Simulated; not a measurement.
# CH7NSi2: single points with varied inputs

How do the results and run time of CH7NSi2 respond when the settings are drawn wide?

Method: the settings change from run to run; program: unnamed code, Gaussian basis.

1 further run of the same task is left out (it didn't finish).

**1. The geometry**

The structure was relaxed beforehand with PBE0-D4 in a triple-zeta def2 set.

11 atoms, charge 0, spin multiplicity 1.

Atoms are counted from 1 here; the program's logs count them from 0.

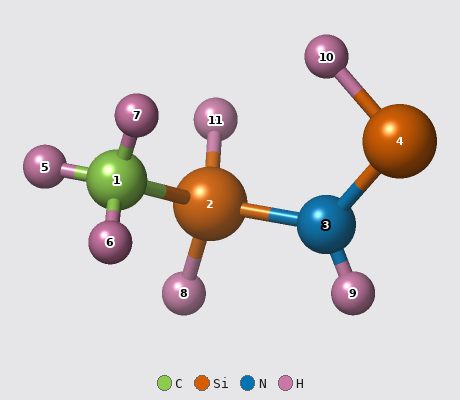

The geometry (carbon green, silicon orange, nitrogen blue, hydrogen pink); atoms are numbered from 1 in the order of the file.

**2. B3LYP5/aug-cc-pVTZ**

File in.yaml:

```yaml
crystal:
  periodic: [false, false, false]
  atoms:
    - {symbol: C, position_ang: [-1.004140, 1.063481, -0.373238]}
    - {symbol: Si, position_ang: [-0.483441, -0.664394, 0.084157]}
    - {symbol: N, position_ang: [1.067409, -0.678191, 0.900348]}
    - {symbol: Si, position_ang: [2.602670, -0.305072, 0.228770]}
    - {symbol: H, position_ang: [-1.968366, 1.050298, -0.888294]}
    - {symbol: H, position_ang: [-1.098775, 1.691655, 0.515548]}
    - {symbol: H, position_ang: [-0.269014, 1.518722, -1.041134]}
    - {symbol: H, position_ang: [-1.472868, -1.268479, 1.021524]}
    - {symbol: H, position_ang: [1.056105, -0.936163, 1.878069]}
    - {symbol: H, position_ang: [2.035437, -0.017288, -1.172154]}
    - {symbol: H, position_ang: [-0.399716, -1.511570, -1.132995]}
basis:
  gaussian: {orbitals: aug-cc-pVTZ}
hamiltonian: {xc: {name: B3LYP5}}
output: {forces: true}
```

Started as:

```console
$ dft run in.yaml --threads 2 --pin off --events-out ev --progress --plain --max-ram 4352MiB
```

Output, shortened:

```text
Functional definition: B3LYP5
  name "B3LYP5"
  cite "Stephens, Devlin, Chabalowski & Frisch, J. Phys. Chem. 98, 11623 (1994) doi:10.1021/j100096a001"
  cite "Becke, Phys. Rev. A 38, 3098 (1988) doi:10.1103/PhysRevA.38.3098"
  cite "Lee, Yang & Parr, Phys. Rev. B 37, 785 (1988) doi:10.1103/PhysRevB.37.785"
  cite "Vosko, Wilk & Nusair, Can. J. Phys. 58, 1200 (1980) doi:10.1139/p80-159"
[...]
1542 factors; their error is unknown
[...]
mean field -18394.86625590 eV, -675.9988664163 hartree, gradient 3.8e-5 eV, S^2 0.000000; 0 other end points of the search recorded, 0 dependent functions left out
[...]
reference -18394.86659630 eV, -675.9988789256 hartree; 24, 24 occupied and 329, 329 virtual orbitals, 1542 factors
Total energy: -18394.86659630 eV, -675.9988789256 hartree
Atom 0 at    -1.004140     1.063481    -0.373238 Å, force    -0.075611     0.230714    -0.077150 eV/Å
Atom 1 at    -0.483441    -0.664394     0.084157 Å, force    -0.285066    -0.251202    -0.048822 eV/Å
Atom 2 at     1.067409    -0.678191     0.900348 Å, force    -0.007829    -0.074953     0.240973 eV/Å
Atom 3 at     2.602670    -0.305072     0.228770 Å, force     0.349873     0.065343    -0.109939 eV/Å
Atom 4 at    -1.968366     1.050298    -0.888294 Å, force     0.035974     0.020615     0.020453 eV/Å
Atom 5 at    -1.098775     1.691655     0.515548 Å, force    -0.007006    -0.010020    -0.047950 eV/Å
Atom 6 at    -0.269014     1.518722    -1.041134 Å, force    -0.054870     0.000238     0.031510 eV/Å
Atom 7 at    -1.472868    -1.268479     1.021524 Å, force     0.008276     0.003622    -0.023759 eV/Å
Atom 8 at     1.056105    -0.936163     1.878069 Å, force     0.003482    -0.001668     0.002803 eV/Å
Atom 9 at     2.035437    -0.017288    -1.172154 Å, force     0.045493     0.007658    -0.014149 eV/Å
Atom 10 at    -0.399716    -1.511570    -1.132995 Å, force    -0.012714     0.009655     0.026030 eV/Å
Dipole moment:    -0.250529     0.059388     0.140362 e Å
```

Run time: 18 s. Hardware: 2 threads of Arm Neoverse V1, shared host; peak memory 1.4 GiB.

Largest force 0.383 eV/Å, dipole 1.41 D.

**3. CAM-B3LYP/def2-SVPD**

Set apart from the defaults: D3(BJ) dispersion, the search for lower states set to light.

Edit in.yaml of step 2 so:

```diff
@@ -15,4 +15,5 @@
 basis:
-  gaussian: {orbitals: aug-cc-pVTZ}
-hamiltonian: {xc: {name: B3LYP5}}
+  gaussian: {orbitals: def2-SVPD}
+hamiltonian: {xc: {name: CAM-B3LYP}, dispersion: d3bj}
+scf: {lower_state_search: light}
 output: {forces: true}
```

Same command.

Output, shortened:

```text
Functional definition: CAM-B3LYP
  name "CAM-B3LYP"
  cite "Yanai, Tew & Handy, Chem. Phys. Lett. 393, 51 (2004) doi:10.1016/j.cplett.2004.06.011"
  cite "Iikura, Tsuneda, Yanai & Hirao, J. Chem. Phys. 115, 3540 (2001) doi:10.1063/1.1383587"
  cite "Becke, Phys. Rev. A 38, 3098 (1988) doi:10.1103/PhysRevA.38.3098"
  cite "Lee, Yang & Parr, Phys. Rev. B 37, 785 (1988) doi:10.1103/PhysRevB.37.785"
  cite "Vosko, Wilk & Nusair, Can. J. Phys. 58, 1200 (1980) doi:10.1139/p80-159"
[...]
  # Exact exchange under (alpha + beta erf(omega r))/r, Becke's under what is left of 1/r.
[...]
1266 factors; their error is unknown
582 factors; integrals over basis functions are off by at most 1.2e-5 eV
[...]
mean field -18388.83189537 eV, -675.7771077568 hartree, gradient 2.7e-5 eV, S^2 0.000000; 0 other end points of the search recorded, 0 dependent functions left out
[...]
Atom 1 at    -0.483441    -0.664394     0.084157 Å, force    -0.370777    -0.143157    -0.121857 eV/Å
Atom 2 at     1.067409    -0.678191     0.900348 Å, force    -0.014732    -0.041498     0.154918 eV/Å
Atom 3 at     2.602670    -0.305072     0.228770 Å, force     0.392840     0.095523    -0.179005 eV/Å
Atom 4 at    -1.968366     1.050298    -0.888294 Å, force    -0.189735     0.009591    -0.101917 eV/Å
Atom 5 at    -1.098775     1.691655     0.515548 Å, force    -0.021804     0.140675     0.170123 eV/Å
Atom 6 at    -0.269014     1.518722    -1.041134 Å, force     0.129286     0.105779    -0.128582 eV/Å
Atom 7 at    -1.472868    -1.268479     1.021524 Å, force    -0.005569     0.001297     0.007381 eV/Å
Atom 8 at     1.056105    -0.936163     1.878069 Å, force     0.004269    -0.050528     0.192351 eV/Å
Atom 9 at     2.035437    -0.017288    -1.172154 Å, force     0.035316     0.003194     0.011288 eV/Å
Atom 10 at    -0.399716    -1.511570    -1.132995 Å, force    -0.000234    -0.001639    -0.020980 eV/Å
Dipole moment:    -0.254401     0.056759     0.136037 e Å
```

Run time: 4.4 s. Hardware: 2 threads of Arm Neoverse V1, shared host; peak memory 0.42 GiB.

Largest force 0.442 eV/Å, dipole 1.41 D.

**4. wB97/ANO-RCC-VTZP**

This run has atoms shaken by 0.08 Å, density fitting with cc-pVTZ-jkfit, finite nuclei, a point charge of -1.00 e beside it, relativity set to none.

File in.yaml:

```yaml
crystal:
  periodic: [false, false, false]
  atoms:
    - {symbol: C, position_ang: [-0.945518, 1.172816, -0.393335]}
    - {symbol: Si, position_ang: [-0.543367, -0.721611, -0.013559]}
    - {symbol: N, position_ang: [0.996449, -0.690645, 0.870238]}
    - {symbol: Si, position_ang: [2.430690, -0.183942, 0.165961]}
    - {symbol: H, position_ang: [-1.889300, 1.143338, -0.830622]}
    - {symbol: H, position_ang: [-1.105457, 1.618083, 0.538518]}
    - {symbol: H, position_ang: [-0.223163, 1.317603, -1.036148]}
    - {symbol: H, position_ang: [-1.502154, -1.269910, 0.922630]}
    - {symbol: H, position_ang: [1.074221, -1.128040, 1.880990]}
    - {symbol: H, position_ang: [1.986432, -0.114004, -1.226520]}
    - {symbol: H, position_ang: [-0.266607, -1.444120, -1.099219]}
basis:
  gaussian: {orbitals: ANO-RCC-VTZP, fitting: {mean_field: cc-pVTZ-jkfit}, nuclear_model: gaussian, point_charges: [{charge: -1.00, position_ang: [5.879, 0.085, 0.633]}]}
hamiltonian: {xc: {name: wB97}, pseudopotentials: {relativity: none}}
output: {forces: true}
```

Launched as before.

Output, shortened:

```text
Functional definition: wB97
  name "wB97"
  cite "Chai & Head-Gordon, J. Chem. Phys. 128, 084106 (2008) doi:10.1063/1.2834918"
  cite "Becke, J. Chem. Phys. 107, 8554 (1997) doi:10.1063/1.475007"
[...]
  # The coefficients of nought are those of the uniform gas.
[...]
      + integral(e_c_pw_opposite_spin*poly(b97_u_opposite, 1, cos1, cos2, cos3, cos4))
610 factors; integrals over basis functions are off by at most 4.4e-1 eV
610 factors; integrals over basis functions are off by at most 6.4e-3 eV
[...]
mean field -18388.81148325 eV, -675.7763576254 hartree, gradient 2.0e-5 eV, S^2 0.000000; 0 other end points of the search recorded, 0 dependent functions left out
[...]
reference -18388.81146625 eV, -675.7763570007 hartree; 24, 24 occupied and 202, 202 virtual orbitals, 610 factors
WARN: the results are in doubt because the basis set is contracted for relativity, which is off
[...]
Atom 1 at    -0.543367    -0.721611    -0.013559 Å, force     0.810875     3.703760     3.629975 eV/Å
Atom 2 at     0.996449    -0.690645     0.870238 Å, force    -1.993161    -2.176800     2.762877 eV/Å
Atom 3 at     2.430690    -0.183942     0.165961 Å, force     3.202236     0.570822     1.327511 eV/Å
Atom 4 at    -1.889300     1.143338    -0.830622 Å, force    -1.750706     0.251344    -1.372004 eV/Å
Atom 5 at    -1.105457     1.618083     0.538518 Å, force     0.752155     1.269184     1.309719 eV/Å
Atom 6 at    -0.223163     1.317603    -1.036148 Å, force     3.934567     2.099237    -3.056590 eV/Å
Atom 7 at    -1.502154    -1.269910     0.922630 Å, force    -0.862842    -0.504416     0.222087 eV/Å
Atom 8 at     1.074221    -1.128040     1.880990 Å, force    -0.311742     1.627825    -2.982877 eV/Å
Atom 9 at     1.986432    -0.114004    -1.226520 Å, force    -1.050514     0.133464    -1.325516 eV/Å
Atom 10 at    -0.266607    -1.444120    -1.099219 Å, force     0.146424    -2.068196    -3.283639 eV/Å
Dipole moment:     0.159644    -0.111775     0.108741 e Å
In doubt: the basis set is contracted for relativity, which is off
```

It took 19 s on 2 threads of Arm Neoverse V1, shared host; peak memory 0.64 GiB.

Largest force 6.331 eV/Å, dipole 1.07 D. The log holds a warning on this run.

**5. B2PLYP/def2-SVPD**

File in.yaml:

```yaml
crystal:
  periodic: [false, false, false]
  atoms:
    - {symbol: C, position_ang: [-1.004140, 1.063481, -0.373238]}
    - {symbol: Si, position_ang: [-0.483441, -0.664394, 0.084157]}
    - {symbol: N, position_ang: [1.067409, -0.678191, 0.900348]}
    - {symbol: Si, position_ang: [2.602670, -0.305072, 0.228770]}
    - {symbol: H, position_ang: [-1.968366, 1.050298, -0.888294]}
    - {symbol: H, position_ang: [-1.098775, 1.691655, 0.515548]}
    - {symbol: H, position_ang: [-0.269014, 1.518722, -1.041134]}
    - {symbol: H, position_ang: [-1.472868, -1.268479, 1.021524]}
    - {symbol: H, position_ang: [1.056105, -0.936163, 1.878069]}
    - {symbol: H, position_ang: [2.035437, -0.017288, -1.172154]}
    - {symbol: H, position_ang: [-0.399716, -1.511570, -1.132995]}
basis:
  gaussian: {orbitals: def2-SVPD}
hamiltonian: {xc: {name: B2PLYP}}
```

Launched as before.

Output, shortened:

```text
Functional definition: B2PLYP
  name "B2PLYP"
  cite "Grimme, J. Chem. Phys. 124, 034108 (2006) doi:10.1063/1.2148954"
  cite "Becke, Phys. Rev. A 38, 3098 (1988) doi:10.1103/PhysRevA.38.3098"
  cite "Lee, Yang & Parr, Phys. Rev. B 37, 785 (1988) doi:10.1103/PhysRevB.37.785"
[...]
1409 factors; integrals over basis functions are off by at most 1.2e-3 eV
[...]
mean field -18375.50517156 eV, -675.2873596901 hartree, gradient 2.6e-6 eV, S^2 0.000000; 0 other end points of the search recorded, 0 dependent functions left out
12 core orbitals not correlated: weight in the atoms' cores, before any rotation towards them, 1.000 or more for the frozen orbitals, at most 0.000 for the correlated occupied ones
reference -18375.50535651 eV, -675.2873664867 hartree; 12, 12 occupied and 120, 120 virtual orbitals, 1409 factors
second order -17.79537141 eV of doubles, -0.00000000 eV of singles
Total energy: -18380.31010679 eV, -675.4639378028 hartree
```

Run time: 6 s. Hardware: 2 threads of Arm Neoverse V1, shared host; peak memory 0.35 GiB.

**6. RPA/cc-pVTZ**

This run has high accuracy.

Edit in.yaml of step 5 so:

```diff
@@ -15,3 +15,5 @@
 basis:
-  gaussian: {orbitals: def2-SVPD}
-hamiltonian: {xc: {name: B2PLYP}}
+  gaussian: {orbitals: cc-pVTZ}
+hamiltonian: {xc: {name: HF}}
+correlation: {method: rpa}
+accuracy: high
```

Launched as before.

Output:

```text
Functional definition: HF
  name "HF"
  cite "Fock, Z. Phys. 61, 126 (1930) doi:10.1007/BF01340294"
  parent pbe
  exchange = exact_x
  correlation = 0
4078 factors; integrals over basis functions are off by at most 3.6e-9 eV
mean field evaluation 1: about -18345.5989 eV, gradient 4.0e1 eV
mean field evaluation 2: about -18345.8346 eV, gradient 4.0e1 eV
mean field evaluation 4: about -18349.6535 eV, gradient 4.5e0 eV
mean field evaluation 8: about -18349.7290 eV, gradient 2.1e-1 eV
mean field evaluation 16: about -18349.7293 eV, gradient 1.1e-7 eV
mean field -18349.72929548 eV, -674.3401137158 hartree, gradient 2.9e-8 eV, S^2 0.000000; 0 other end points of the search recorded, 0 dependent functions left out; unrestricted orbitals would lower it
12 core orbitals not correlated: weight in the atoms' cores, before any rotation towards them, 1.000 or more for the frozen orbitals, at most 0.000 for the correlated occupied ones
reference -18349.72929548 eV, -674.3401137158 hartree; 12, 12 occupied and 202, 202 virtual orbitals, 4078 factors
Total energy: -18370.98576206 eV, -675.1212744543 hartree
```

It took 35 s on 2 threads of Arm Neoverse V1, shared host; peak memory 1.7 GiB.

**7. r2SCAN50/6-31G***

This run has coordinates scaled by 1.12.

File in.yaml:

```yaml
crystal:
  periodic: [false, false, false]
  atoms:
    - {symbol: C, position_ang: [-1.124637, 1.191099, -0.418026]}
    - {symbol: Si, position_ang: [-0.541454, -0.744121, 0.094256]}
    - {symbol: N, position_ang: [1.195498, -0.759573, 1.008390]}
    - {symbol: Si, position_ang: [2.914990, -0.341680, 0.256222]}
    - {symbol: H, position_ang: [-2.204570, 1.176334, -0.994890]}
    - {symbol: H, position_ang: [-1.230628, 1.894654, 0.577413]}
    - {symbol: H, position_ang: [-0.301296, 1.700968, -1.166070]}
    - {symbol: H, position_ang: [-1.649613, -1.420696, 1.144107]}
    - {symbol: H, position_ang: [1.182837, -1.048503, 2.103437]}
    - {symbol: H, position_ang: [2.279689, -0.019363, -1.312812]}
    - {symbol: H, position_ang: [-0.447682, -1.692959, -1.268954]}
basis:
  gaussian: {orbitals: "6-31G*"}
hamiltonian: {xc: {name: r2SCAN50}}
```

Same command.

Output, shortened:

```text
Functional definition: r2SCAN50
  name "r2SCAN50"
  cite "Bursch, Neugebauer, Ehlert & Grimme, J. Chem. Phys. 156, 134105 (2022) doi:10.1063/5.0086040"
  cite "Furness, Kaplan, Ning, Perdew & Sun, J. Phys. Chem. Lett. 11, 8208 (2020) doi:10.1021/acs.jpclett.0c02405"
  cite "Furness, Kaplan, Ning, Perdew & Sun, J. Phys. Chem. Lett. 11, 9248 (2020) doi:10.1021/acs.jpclett.0c03077"
  parent r2scan
[...]
833 factors; integrals over basis functions are off by at most 8.5e-4 eV
[...]
mean field -18388.40597064 eV, -675.7614553119 hartree, gradient 1.9e-5 eV, S^2 0.000000; 0 other end points of the search recorded, 0 dependent functions left out
reference -18388.40597715 eV, -675.7614555510 hartree; 24, 24 occupied and 58, 58 virtual orbitals, 833 factors
Total energy: -18388.40597715 eV, -675.7614555510 hartree
```

Wall time 2.8 s (2 threads of Arm Neoverse V1, shared host).

**8. B97M-V/x2c-TZVPPall**

Options: high accuracy, the search for lower states set to full.

File in.yaml:

```yaml
crystal:
  periodic: [false, false, false]
  atoms:
    - {symbol: C, position_ang: [-1.004140, 1.063481, -0.373238]}
    - {symbol: Si, position_ang: [-0.483441, -0.664394, 0.084157]}
    - {symbol: N, position_ang: [1.067409, -0.678191, 0.900348]}
    - {symbol: Si, position_ang: [2.602670, -0.305072, 0.228770]}
    - {symbol: H, position_ang: [-1.968366, 1.050298, -0.888294]}
    - {symbol: H, position_ang: [-1.098775, 1.691655, 0.515548]}
    - {symbol: H, position_ang: [-0.269014, 1.518722, -1.041134]}
    - {symbol: H, position_ang: [-1.472868, -1.268479, 1.021524]}
    - {symbol: H, position_ang: [1.056105, -0.936163, 1.878069]}
    - {symbol: H, position_ang: [2.035437, -0.017288, -1.172154]}
    - {symbol: H, position_ang: [-0.399716, -1.511570, -1.132995]}
basis:
  gaussian: {orbitals: x2c-TZVPPall}
hamiltonian: {xc: {name: B97M-V}}
accuracy: high
scf: {lower_state_search: full}
```

Same command.

Output, shortened:

```text
Functional definition: B97M-V
  name "B97M-V"
  cite "Mardirossian & Head-Gordon, J. Chem. Phys. 142, 074111 (2015) doi:10.1063/1.4907719"
  cite "Becke, J. Chem. Phys. 107, 8554 (1997) doi:10.1063/1.475007"
  cite "Vydrov & Van Voorhis, J. Chem. Phys. 133, 244103 (2010) doi:10.1063/1.3521275"
  # Of w^i u^j: cxij and so on, Table III.
[...]
  gx(w, u) = cx00 + cx01*u + cx02*u^2 + (cx10 + cx11*u)*w
  gss(w, u) = css00 + css02*u^2 + css10*w + (css32*w^3 + css42*w^4)*u^2
  gos(w, u) = cos00 + cos01*u + cos03*u^3 + cos10*w + cos32*w^3*u^2
[...]
      + integral(e_c_pw_mod_opposite_spin*gos(b97_w_opposite, b97_u_opposite)) + vv10(b, c)
4322 factors; integrals over basis functions are off by at most 6.8e-9 eV
[...]
mean field -18428.13312081 eV, -677.2214011524 hartree, gradient 2.6e-8 eV, S^2 0.000000; 0 other end points of the search recorded, 0 dependent functions left out
reference -18428.13312726 eV, -677.2214013894 hartree; 24, 24 occupied and 220, 220 virtual orbitals, 4322 factors
Total energy: -18428.13312726 eV, -677.2214013894 hartree
Relativity: scalar
```

Wall time 87 s (2 threads of Arm Neoverse V1, shared host); peak memory 1.9 GiB.

**9. LC-wPBE/pcseg-2**

Options: density fitting with def2-universal-jkfit, the search for lower states set to light.

Edit in.yaml of step 8 so:

```diff
@@ -15,5 +15,4 @@
 basis:
-  gaussian: {orbitals: x2c-TZVPPall}
-hamiltonian: {xc: {name: B97M-V}}
-accuracy: high
-scf: {lower_state_search: full}
+  gaussian: {orbitals: pcseg-2, fitting: {mean_field: def2-universal-jkfit}}
+hamiltonian: {xc: {name: LC-wPBE}}
+scf: {lower_state_search: light}
```

The command is unchanged.

Output, shortened:

```text
Functional definition: LC-wPBE
  name "LC-wPBE"
  cite "Vydrov & Scuseria, J. Chem. Phys. 125, 234109 (2006) doi:10.1063/1.2409292"
  cite "Heyd & Scuseria, J. Chem. Phys. 120, 7274 (2004) doi:10.1063/1.1668634"
  cite "Ernzerhof & Perdew, J. Chem. Phys. 109, 3313 (1998) doi:10.1063/1.476928"
  cite "Perdew, Burke & Ernzerhof, Phys. Rev. Lett. 77, 3865 (1996) doi:10.1103/PhysRevLett.77.3865"
  parent pbe
[...]
534 factors; integrals over basis functions are off by at most 1.3e0 eV
534 factors; integrals over basis functions are off by at most 3.5e-5 eV
[...]
mean field -18391.99955119 eV, -675.8935169612 hartree, gradient 6.9e-5 eV, S^2 0.000000; 0 other end points of the search recorded, 0 dependent functions left out
reference -18391.99955120 eV, -675.8935169616 hartree; 24, 24 occupied and 202, 202 virtual orbitals, 534 factors
Total energy: -18391.99955120 eV, -675.8935169616 hartree
```

Run time: 3.5 s. Hardware: 2 threads of Arm Neoverse V1, shared host; peak memory 0.43 GiB.

**10. All runs side by side**

```csv
level,charge,multiplicity,geometry,functions,energy (eV),time
B3LYP5/aug-cc-pVTZ,0,1,relaxed,353,-18394.867,18 s
CAM-B3LYP/def2-SVPD,0,1,relaxed,144,-18389.057,4.4 s
wB97/ANO-RCC-VTZP,0,1,"shaken, point charge",226,-18388.811,19 s
B2PLYP/def2-SVPD,0,1,relaxed,144,-18380.310,6 s
RPA/cc-pVTZ,0,1,relaxed,226,-18370.986,35 s
r2SCAN50/6-31G*,0,1,scaled,82,-18388.406,2.8 s
B97M-V/x2c-TZVPPall,0,1,relaxed,244,-18428.133,87 s
LC-wPBE/pcseg-2,0,1,relaxed,226,-18392.000,3.5 s
```

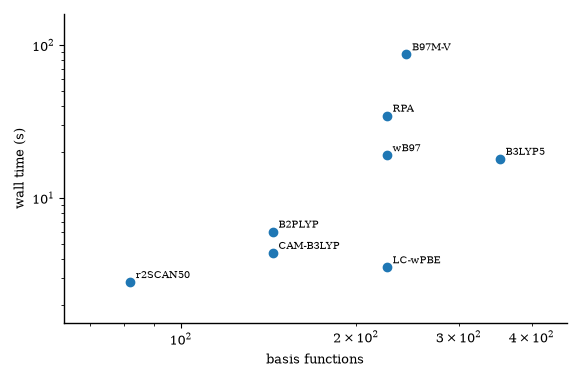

Wall time against the number of basis functions (shared host).

**11. Results**

```
                                         quantity                      value
                                             runs                          8
                                         quickest     r2SCAN50/6-31G*, 2.8 s
                                          slowest  B97M-V/x2c-TZVPPall, 87 s
spread of total energies, same state and geometry                    57.1 eV
                  dipole, same state and geometry             1.41 to 1.41 D
```

**Reading.** Run time spans a factor of 31, from r2SCAN50/6-31G* to B97M-V/x2c-TZVPPall. The jobs differ in tasks and options as well as level. The totals spread over 57 eV; they can't be compared across methods or bases. Some of these runs are scalar-relativistic and others not, which shifts the totals of all-electron atoms past neon by eV; core potentials, where a basis has them, take the core out of the total altogether. At the PBE0-D4/def2-TZVP geometry and in the same state, runs without warnings or point charges leave forces up to 0.44 eV/Å (CAM-B3LYP/def2-SVPD).
